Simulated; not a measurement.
# Simulated emission lines of MoS₂

MoS₂, hexagonal, space group P6₃/mmc (No. 194); a = 3.169 Å and c = 12.324 Å. A PBEsol calculation by the program (a plane-wave cutoff of 420 eV and 12 × 12 × 4 k-points); the density of states was taken on 18 × 18 × 4 k-points. Each emission line was made from the density of states around the emitting atom, broadened by 0.8 eV (Gaussian, full width), by the core hole's lifetime and by 0.05 eV more for each eV of depth, for the lifetime of the hole that is left in the band, without transition matrix elements; energies count from the valence-band top, not from the core level.

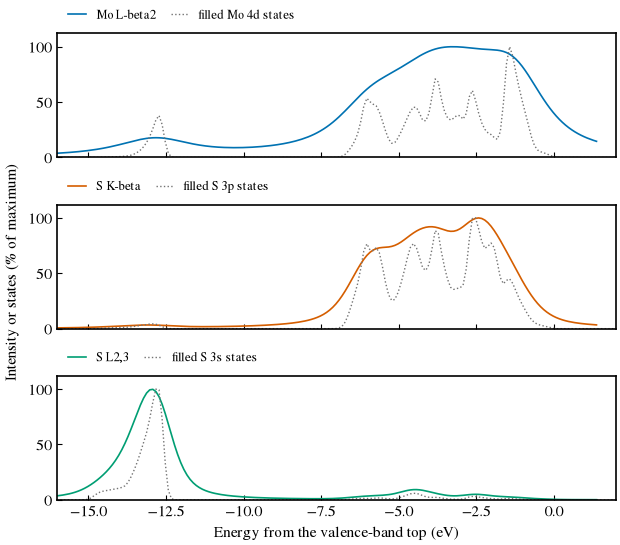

Maxima of at least 15 % of a line's height: Mo L-beta2 at −12.8 eV (18 %) and −3.2 eV (100 %); S K-beta at −3.9 eV (92 %) and −2.4 eV (100 %); S L2,3 at −12.9 eV. Each line shows only some of the states around its own atom: Mo L-beta2 the d states of Mo; S K-beta the p states of S; S L2,3 the s and d states of S (this run's projection holds S 3s alone).

Run time: 6.2 s on 4 threads of Intel Xeon Platinum 8488C (Sapphire Rapids), shared host (SCF, fields at the nuclei and DOS, PBEsol, MoS2, 6 atoms, k-mesh 12×12×4, cutoff 420 eV, dense mesh 18×18×4).
